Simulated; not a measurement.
# Au on the Ge site in Ge₃N₄: how the atoms around it move

Au on the Ge site in Ge₃N₄, a crystal with space group P6₃/m: neutral, in a supercell of 56 atoms whose total spin moment was set to 3 μB. The atoms were relaxed with PBEsol.

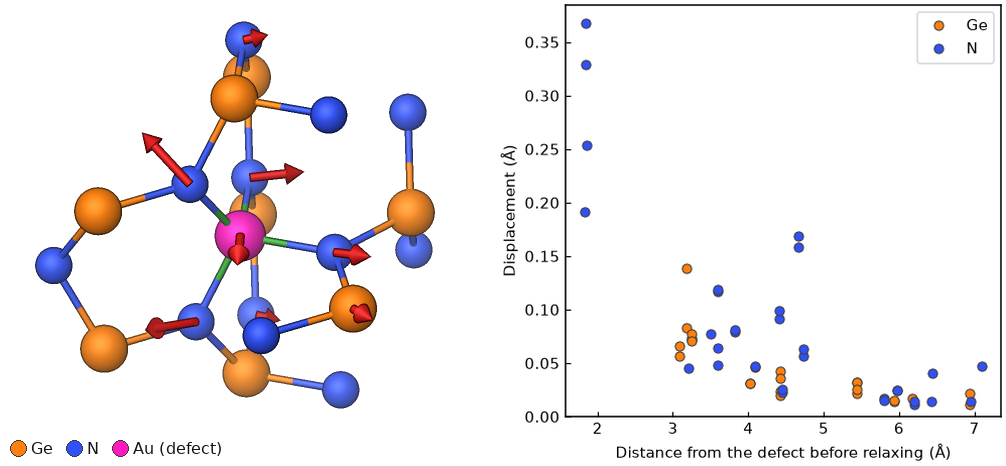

Left: the surroundings of the defect before relaxing, with arrows 4 times as long as the displacements. Right: how far each other atom moves.

The nearest neighbours of the Au atom are four N. Their distance from it grows from 1.84 to 2.05 Å on average. They don't all do so alike: afterwards they lie between 1.97 and 2.13 Å away. Most of their motion is sideways. Au itself leaves the site's centre by 0.21 Å. The largest displacement of another atom is 0.37 Å; beyond 4.0 Å, half the shortest distance between a defect and its periodic image, no atom moves by more than 0.17 Å.

The run (relaxation of atoms, PBEsol, spin-polarised, Ge23AuN32, 56 atoms, k-mesh 1×1×1, cutoff 420 eV) took 3.2 min on 4 threads of Arm Neoverse V1, shared host.
